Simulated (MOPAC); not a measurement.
# C3H9N (isopropylamine): PM3

Aim: the adiabatic ionisation energy of C3H9N (isopropylamine) at PM3, from 2 runs. 

Program for the calculation: MOPAC 23.2.5.

7 further runs of the same task are left out: 1 that didn't finish, 6 set aside as unsound or not needed.

**The experiment to reproduce.**

CRC Handbook of Chemistry and Physics quotes, for the gas at 298.15 K: heat of formation -20 kcal/mol.

The runs below are set against these values where they give the same quantity.

### Step 1. The system as given

C3H9N has 13 atoms, charge 0, and is taken as a singlet. As SMILES, `CC(C)N`. All atoms were displaced at random from a relaxed shape. The run starts from this shape.

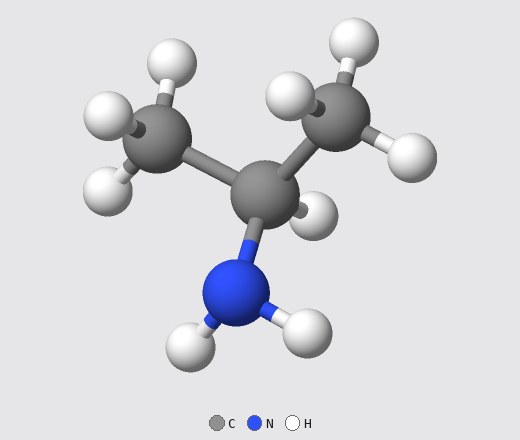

Viewed from a chosen angle; carbon grey, nitrogen blue, hydrogen white.

### Step 2. A geometry optimisation at PM3

The input, c3h9n.mop:

```
EF GRADIENTS GNORM=0.02 MULLIK DISP CYCLES=300 PM3 THREADS=1 AUX(PRECISION=6)
C3H9N
CC(C)N
C     -0.818122     0.905643    -0.658075
C     -0.086541    -0.330864    -0.141317
C      1.408800    -0.045946     0.084416
N     -0.683436    -0.706840     1.133604
H     -1.858568     0.717157    -0.838394
H     -0.729805     1.715147     0.067709
H     -0.401177     1.270125    -1.579083
H     -0.189775    -1.136176    -0.923134
H      1.846883     0.283086    -0.843813
H      1.909346    -0.937085     0.434976
H      1.512475     0.723043     0.817844
H     -1.673111    -0.923410     1.023373
H     -0.228732    -1.557111     1.484196
```

The run is started by

```sh
$ mopac c3h9n.mop
```

c3h9n.out:

```text
MOPAC v23.2.5
PM3 CALCULATION RESULTS
[...]
 *  GNORM      - EXIT WHEN GRADIENT NORM DROPS BELOW 0.020
[...]
           Empirical Formula: C3 H9 N  =    13 atoms
      MOLECULAR POINT GROUP   :   Cs
[...]
 CYCLE:     1 TIME:   0.000 TIME LEFT:  2.00D  GRAD.:    91.381 HEAT: -14.46840
[...]
 CYCLE:    43 TIME:   0.000 TIME LEFT:  2.00D  GRAD.:     0.019 HEAT: -17.37648
[...]
     SCF FIELD WAS ACHIEVED
[...]
                              SUM =        -17.37648 KCAL/MOL = FINAL HEAT OF FORMATION
          TOTAL ENERGY            =       -657.18276 EV
          ELECTRONIC ENERGY       =      -2497.24077 EV
          CORE-CORE REPULSION     =       1840.05801 EV
          COSMO AREA              =        109.69 SQUARE ANGSTROMS
          COSMO VOLUME            =         95.68 CUBIC ANGSTROMS
          GRADIENT NORM           =          0.01947          =       0.00540 PER ATOM
          IONIZATION POTENTIAL    =          9.379717 EV
          HOMO LUMO ENERGIES (EV) =         -9.380  2.980
          NO. OF FILLED LEVELS    =         13
          MOLECULAR WEIGHT        =         59.1108         POINT GROUP:  Cs
[...]
                             CARTESIAN COORDINATES
   1    C       -0.803595107     0.916315933    -0.657500873
   2    C       -0.090639764    -0.324835486    -0.134664119
   3    C        1.391494339    -0.037853731     0.072932402
   4    N       -0.702905488    -0.744180048     1.158873909
   5    H       -1.869638554     0.728961907    -0.844528333
   6    H       -0.735891525     1.756220329     0.047284199
   7    H       -0.359626792     1.248278846    -1.605480361
   8    H       -0.187207679    -1.136091090    -0.904399750
   9    H        1.858656640     0.287978752    -0.865977671
  10    H        1.936944684    -0.926797040     0.417600834
  11    H        1.556147110     0.756853347     0.813260931
  12    H       -1.671325090    -0.940153411     1.017151717
  13    H       -0.244201550    -1.566867193     1.489253926
[...]
              NET ATOMIC CHARGES AND DIPOLE CONTRIBUTIONS
  ATOM NO.   TYPE          CHARGE      No. of ELECS.   s-Pop       p-Pop
    1          C          -0.113599        4.1136     1.14176     2.97184
    2          C          -0.076827        4.0768     1.19251     2.88431
    3          C          -0.113540        4.1135     1.14176     2.97178
    4          N          -0.039816        5.0398     1.45391     3.58590
    5          H           0.037008        0.9630     0.96299
    6          H           0.052101        0.9479     0.94790
    7          H           0.039957        0.9600     0.96004
    8          H           0.035385        0.9646     0.96461
    9          H           0.039928        0.9601     0.96007
   10          H           0.036997        0.9630     0.96300
   11          H           0.052146        0.9479     0.94785
   12          H           0.025148        0.9749     0.97485
[...]
 DIPOLE           X         Y         Z       TOTAL
 POINT-CHG.     0.089     0.176    -0.039     0.201
 HYBRID        -0.165    -1.075    -0.929     1.430
 SUM           -0.076    -0.899    -0.967     1.323
[...]
 * JOB ENDED NORMALLY *
[...]
```

Run time: 0.06 s. Hardware: 1 thread of Intel Xeon 6975P-C (Granite Rapids), shared host.

Step by step:

```
step  energy from the first frame kept (eV)  largest force (eV/Å)
   0                                 0.0000                2.3348
   2                                -0.0989                0.7111
   4                                -0.1161                0.2967
   6                                -0.1202                0.1937
   8                                -0.1233                0.1578
  10                                -0.1247                0.0606
  12                                -0.1254                0.0882
  14                                -0.1258                0.0432
  16                                -0.1260                0.0431
  18                                -0.1261                0.0090
  20                                -0.1261                0.0081
  22                                -0.1261                0.0041
  24                                -0.1261                0.0030
  26                                -0.1261                0.0022
  28                                -0.1261                0.0012
  30                                -0.1261                0.0007
  32                                -0.1261                0.0006
  34                                -0.1261                0.0004
  36                                -0.1261                0.0005
  38                                -0.1261                0.0006
  40                                -0.1261                0.0005
  42                                -0.1261                0.0004
```

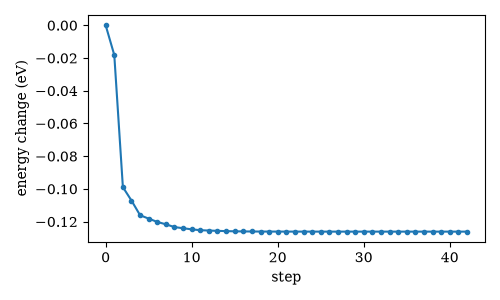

Energy along the run.

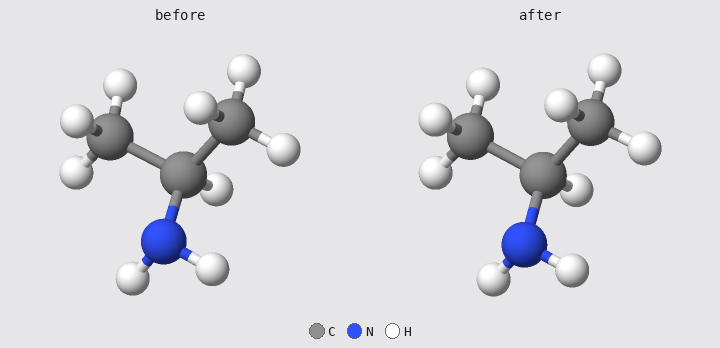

Before and after, at one scale.

After the run. Bond lengths: C1–C2 1.524 Å, C2–C3 1.524 Å, C2–N4 1.491 Å, C1–H5 1.098 Å, C1–H6 1.099 Å, C1–H7 1.098 Å, C2–H8 1.122 Å, C3–H9 1.098 Å, C3–H10 1.098 Å, C3–H11 1.099 Å, N4–H12 0.998 Å, N4–H13 0.998 Å. Some angles: C1–C2–C3 110.4°, C1–C2–N4 109.5°, C3–C2–N4 109.5°, C1–C2–H8 108.2°, C3–C2–H8 108.3°, N4–C2–H8 110.9°, C2–C1–H5 111.9°, C2–C1–H6 111.9°, C2–C1–H7 110.7°, C2–C3–H9 110.7°.

### Step 3. The doublet cation: a geometry optimisation at PM3

The input, mol.mop:

```
PM3 GNORM=0.05 CYCLES=300 UHF DOUBLET CHARGE=1 DISP THREADS=1 AUX(PRECISION=6)
C3H9N

C     -0.803595 +1     0.916316 +1    -0.657501 +1
C     -0.090640 +1    -0.324835 +1    -0.134664 +1
C      1.391494 +1    -0.037854 +1     0.072932 +1
N     -0.702905 +1    -0.744180 +1     1.158874 +1
H     -1.869639 +1     0.728962 +1    -0.844528 +1
H     -0.735892 +1     1.756220 +1     0.047284 +1
H     -0.359627 +1     1.248279 +1    -1.605480 +1
H     -0.187208 +1    -1.136091 +1    -0.904400 +1
H      1.858657 +1     0.287979 +1    -0.865978 +1
H      1.936945 +1    -0.926797 +1     0.417601 +1
H      1.556147 +1     0.756853 +1     0.813261 +1
H     -1.671325 +1    -0.940153 +1     1.017152 +1
H     -0.244202 +1    -1.566867 +1     1.489254 +1
```

The run is started by

```sh
$ mopac mol.mop
```

mol.out:

```text
MOPAC v23.2.5
PM3 CALCULATION RESULTS
[...]
 *  GNORM      - EXIT WHEN GRADIENT NORM DROPS BELOW 0.050
[...]
           Empirical Formula: C3 H9 N  =    13 atoms
      MOLECULAR POINT GROUP   :   Cs
[...]
 CYCLE:     1 TIME:   0.004 TIME LEFT:  2.00D  GRAD.:   121.733 HEAT:  188.4532
[...]
 CYCLE:    32 TIME:   0.000 TIME LEFT:  2.00D  GRAD.:     0.039 HEAT:  172.0844
[...]
     SCF FIELD WAS ACHIEVED
[...]
                              SUM =        172.08436 KCAL/MOL = FINAL HEAT OF FORMATION
          TOTAL ENERGY            =       -648.96696 EV
          ELECTRONIC ENERGY       =      -2488.01914 EV
          CORE-CORE REPULSION     =       1839.05218 EV
          COSMO AREA              =        110.05 SQUARE ANGSTROMS
          COSMO VOLUME            =         95.71 CUBIC ANGSTROMS
          GRADIENT NORM           =          0.03900          =       0.01082 PER ATOM
          IONIZATION POTENTIAL    =         17.169042 EV
          ALPHA SOMO LUMO (EV)    =        -17.169 -5.162
          BETA  SOMO LUMO (EV)    =        -17.564 -7.338
          NO. OF ALPHA ELECTRONS  =         13
          NO. OF BETA  ELECTRONS  =         12
          MOLECULAR WEIGHT        =         59.1108         POINT GROUP:  Cs
[...]
                             CARTESIAN COORDINATES
   1    C       -0.814421517     0.927089775    -0.645790225
   2    C       -0.082977205    -0.314322874    -0.145191523
   3    C        1.398486290    -0.036200461     0.088636829
   4    N       -0.719938589    -0.879005906     1.033241105
   5    H       -1.883760379     0.748121538    -0.829037627
   6    H       -0.719922809     1.773867306     0.049614447
   7    H       -0.377310928     1.252141736    -1.602281130
   8    H       -0.184712592    -1.135185628    -0.915618837
   9    H        1.869716602     0.271078130    -0.857463164
  10    H        1.947889930    -0.919186079     0.445914284
  11    H        1.559516367     0.783865511     0.803569207
  12    H       -1.683830325    -0.746019351     1.192887155
  13    H       -0.193447610    -1.396875312     1.686624068
[...]
              NET ATOMIC CHARGES AND DIPOLE CONTRIBUTIONS
  ATOM NO.   TYPE          CHARGE      No. of ELECS.   s-Pop       p-Pop
    1          C          -0.136538        4.1365     1.14423     2.99231
    2          C          -0.178062        4.1781     1.21653     2.96153
    3          C          -0.136460        4.1365     1.14423     2.99223
    4          N           0.640791        4.3592     1.23690     3.12231
    5          H           0.074067        0.9259     0.92593
    6          H           0.080923        0.9191     0.91908
    7          H           0.102845        0.8972     0.89715
    8          H           0.142447        0.8576     0.85755
    9          H           0.102800        0.8972     0.89720
   10          H           0.074041        0.9260     0.92596
   11          H           0.080988        0.9190     0.91901
   12          H           0.076075        0.9239     0.92392
[...]
 DIPOLE           X         Y         Z       TOTAL
 POINT-CHG.    -1.951    -2.509     2.588     4.098
 HYBRID        -0.170    -0.258     0.172     0.354
 SUM           -2.121    -2.767     2.760     4.447
[...]
                    (S**2)  =    0.754795
[...]
 * JOB ENDED NORMALLY *
[...]
```

Run time: 0.1 s. Hardware: 1 thread of Intel Xeon 6975P-C (Granite Rapids), shared host.

The path in brief:

```csv
step,energy from the first frame kept (eV),largest force (eV/Å)
0,0.0000,4.4305
2,-0.4160,4.1096
4,-0.6630,0.8965
6,-0.6850,0.5677
8,-0.6939,0.6382
10,-0.7036,0.2075
12,-0.7068,0.0913
14,-0.7084,0.1033
16,-0.7092,0.1016
18,-0.7097,0.0262
20,-0.7098,0.0091
22,-0.7098,0.0055
24,-0.7098,0.0038
26,-0.7098,0.0023
28,-0.7098,0.0019
30,-0.7098,0.0011
31,-0.7098,0.0009
```

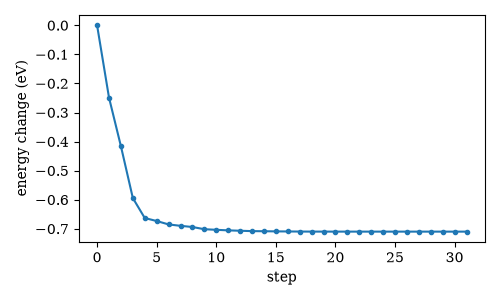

Energy along the run.

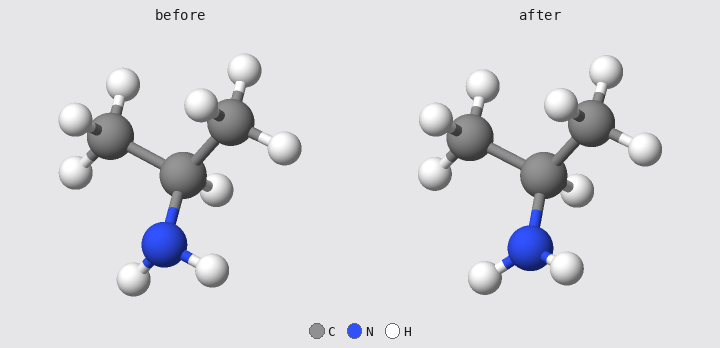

Before and after, at one scale.

After the run. Bond lengths: C1–C2 1.525 Å, C2–C3 1.525 Å, C2–N4 1.454 Å, C1–H5 1.100 Å, C1–H6 1.100 Å, C1–H7 1.101 Å, C2–H8 1.130 Å, C3–H9 1.101 Å, C3–H10 1.100 Å, C3–H11 1.100 Å, N4–H12 0.986 Å, N4–H13 0.986 Å. Some angles: C1–C2–C3 111.6°, C1–C2–N4 111.8°, C3–C2–N4 111.8°, C1–C2–H8 108.9°, C3–C2–H8 108.9°, N4–C2–H8 103.4°, C2–C1–H5 112.9°, C2–C1–H6 112.2°, C2–C1–H7 109.6°, C2–C3–H9 109.6°.

### Step 4. Summary of results

At PM3:

| quantity | value |
| --- | --- |
| run 1, PM3: total energy at the end | -24.15102 Eh |
| run 1, PM3: dipole moment | 1.32 D |
| run 1, PM3: HOMO energy | -9.38 eV |
| run 1, PM3: LUMO energy | 2.98 eV |
| run 1, PM3: HOMO–LUMO gap | 12.36 eV |
| run 1, PM3: heat of formation | -17.4 kcal/mol |
| doublet cation: total energy at the end | -23.84910 Eh |
| doublet cation: HOMO energy (over α and β) | -17.17 eV |
| doublet cation: LUMO energy (over α and β) | -7.34 eV |
| doublet cation: heat of formation | 172.1 kcal/mol |
| doublet cation: ⟨S²⟩ | 0.755 |
| adiabatic ionisation energy (to the doublet cation, no zero-point term) | 8.216 eV |

The adiabatic ionisation energy (to the doublet cation, no zero-point term) is 8.22 eV (793 kJ/mol). The optimisation (run 1, PM3) took 42 steps and changed the energy by -0.126 eV. The measured heat of formation at 298 K is -20.0 kcal/mol (CRC Handbook of Chemistry and Physics); the method is off by +2.6 kcal/mol. The optimisation (doublet cation) took 31 steps and changed the energy by -0.710 eV.
